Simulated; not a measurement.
# Dielectric function and optical constants of AlFe, part 2 of 2

What colour and refractive index does AlFe have at this level of theory?

DFT, PBE, plane-wave PAW, default files, scalar-relativistic, independent-particle optical response without local fields.

So far. Step 2 (Ground state and bands): There are states at the Fermi level within the smearing, so the occupations stay smeared and the carriers get a Drude term. The cell is left with a pressure of -5.8 GPa, as it stands unrelaxed at this level.

## (3) Spectrum (continued)

The Im ε, any direction has structure finer than the step of the table below, so its rows give means over 1 eV, whole bins alone (the curve runs from 0.3 to 20 eV). Peaks (eV: height): 1.5: 20.2, 2.4: 16.0, 5.0: 16.6, 6.2: 14.7.

The Im ε, any direction by photon energy; means over each step:

```csv
photon energy (eV),"Im ε, any direction"
1,19.4
2,15.9
3,8.51
4,4.54
5,12.0
6,11.4
7,9.49
8,7.13
9,4.13
10,2.78
11,2.12
12,1.43
13,1.07
14,0.938
15,0.810
16,0.626
17,0.604
18,0.539
19,0.462
```

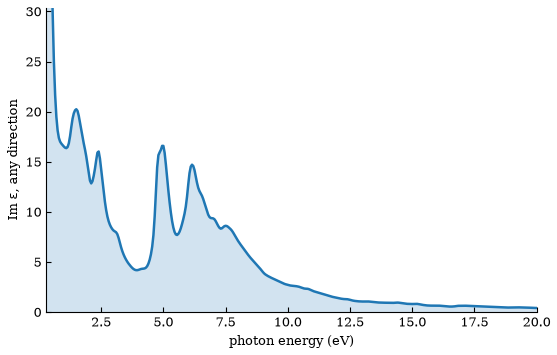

Im ε, any direction, plotted against photon energy. Below 1 eV the curve runs off the scale.

Re ε, any direction against photon energy:

```csv
photon energy (eV),"Re ε, any direction"
1,-11.0
2,-1.60
3,-0.644
4,4.59
5,3.16
6,5.15
7,-2.49
8,-4.16
9,-3.98
10,-2.77
11,-2.36
12,-1.82
13,-1.23
14,-0.865
15,-0.659
16,-0.448
17,-0.216
18,-0.151
19,-0.00626
20,0.0648
```

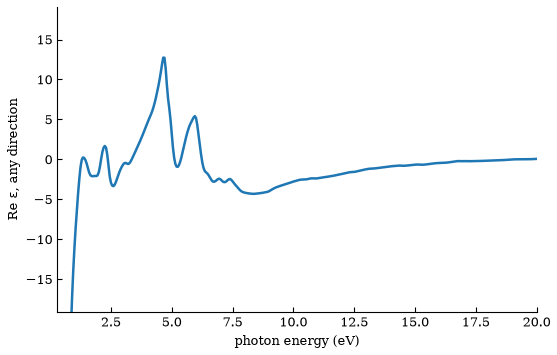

Re ε, any direction against photon energy. Below 1 eV the curve runs off the scale.

The loss function −Im 1/ε at q → 0, any direction by energy loss; read off at these points:

```csv
energy loss (eV),"loss function −Im 1/ε at q → 0, any direction"
1,0.0418
2,0.0713
3,0.122
4,0.108
5,0.0582
6,0.0675
7,0.0999
8,0.105
9,0.126
10,0.180
11,0.211
12,0.267
13,0.403
14,0.577
15,0.743
16,1.04
17,1.43
18,1.72
19,2.20
20,2.39
```

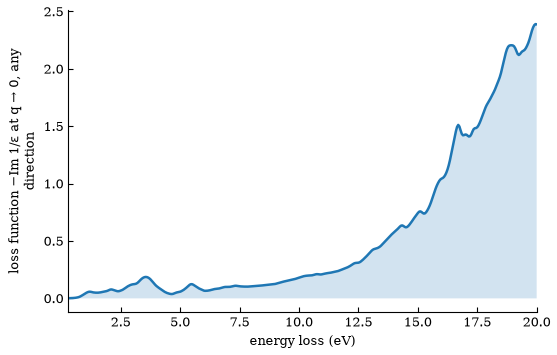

Loss function −Im 1/ε at q → 0, any direction, plotted against energy loss.

Refractive index n and extinction k against photon energy:

```csv
photon energy (eV),n,k
2,2.48,2.79
4,2.33,0.905
6,3.07,2.07
8,1.43,2.49
10,0.745,1.82
12,0.491,1.43
14,0.450,1.03
16,0.413,0.786
18,0.452,0.596
20,0.489,0.418
```

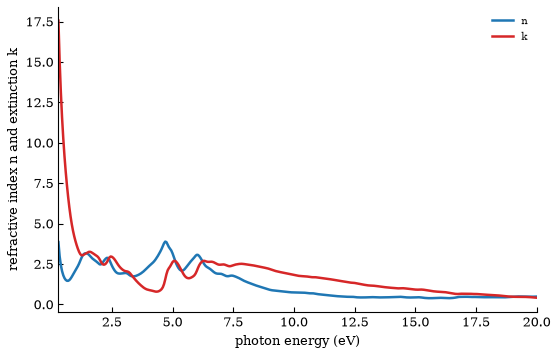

Refractive index n and extinction k, plotted against photon energy.

Values under 1 per cm are given as 1. Absorption coefficient, any direction against photon energy:

```csv
photon energy (eV),"absorption coefficient, any direction (1/cm)"
1.00,4.0e5
2.00,5.6e5
3.00,6.4e5
4.00,3.7e5
5.00,1.3e6
6.00,1.3e6
7.00,1.7e6
8.00,2.0e6
9.00,2.0e6
10.00,1.8e6
11.00,1.9e6
12.00,1.7e6
13.00,1.6e6
14.00,1.5e6
15.00,1.4e6
16.00,1.3e6
17.00,1.1e6
18.00,1.1e6
19.00,9.2e5
20.00,8.5e5
```

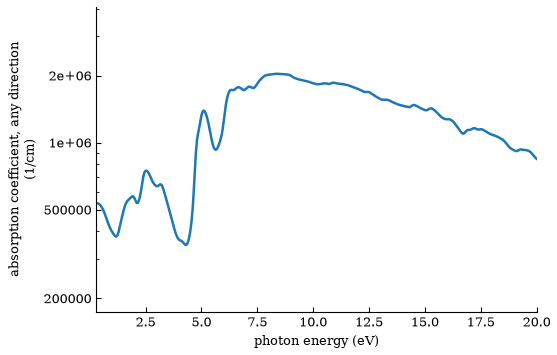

Absorption coefficient, any direction, plotted against photon energy.

From ε follow the optical constants at some laser and lamp lines:

```csv
wavelength (nm),n,k,R (%),1/α
1064,2.58,3.216,55.5,26 nm
800,3.09,3.253,54.7,20 nm
633,2.53,2.882,51.3,17 nm
365,1.74,1.659,32.2,18 nm
308,2.36,0.896,22.0,27 nm
248,3.17,2.618,47.7,7.5 nm
193,2.31,2.648,48.6,5.8 nm
```

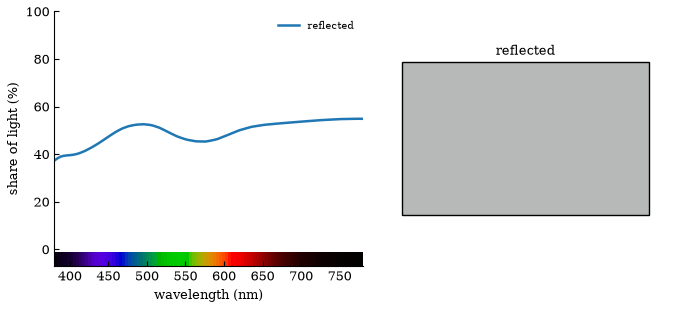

Light reflected across the visible range, with the colour that it makes of daylight (sRGB).

A polished face would reflect 48 % of daylight and look light grey (CIE x = 0.312, y = 0.331 under D65).

## (4) Results

```json
{"gap on the path": "0 eV", "main peak of the optical conductivity above 1 eV, first axis": "6.17 eV", "Drude plasma energy, first axis": "5.38 eV"}
```

At this level (PBE, independent particles) AlFe is a metal with a Drude plasma energy of 5.4 eV; it reflects 46 % at 550 nm. Along x the bare Drude plasma energy is 5.4 eV; Re ε first rises through zero at 1.31 eV, far lower, because interband transitions screen the carriers. Im ε is 19 there, so the loss peak at that energy is weak. A polished face would reflect 48 % of daylight and look light grey (CIE x = 0.312, y = 0.331 under D65). In the base run ε includes the program's bounded estimate of what the bands above those summed add. The carriers' damping of 0.1 eV is typed, not computed; at 0.8 eV the carriers give 32 % of Im ε along the first axis; the rest comes from the sum over bands, which at low energy also holds close bands and the noise of the mesh. The magnetic state comes from one start and need not be the lowest. The Fermi-Dirac width of 0.05 eV acts as an electron temperature of 580 K in the carriers' term.

Measured cost of this study's runs, whether or not they are used above (PBE, spin-polarised, AlFe, 2 atoms, cutoff 420 eV), all on 4 threads of Intel Xeon at 2.50GHz (Skylake/Cascade Lake), shared host:

| run | k-mesh | dense mesh | wall time |
| --- | --- | --- | --- |
| SCF and bands | 8×8×8 | – | 3.8 s |
| SCF and optical response | 10×10×10 | 12×12×12 | 60 s |

[Logs are printed without paths, hosts, clocks, repeated set-up lines and the standing remarks that a program may print on its own settings, such as how far it seeks lower states.]

[Hosts, paths, dates, database ids (printed as entryN), source tags and the programs' standing remarks are cut or masked in the printed files.]
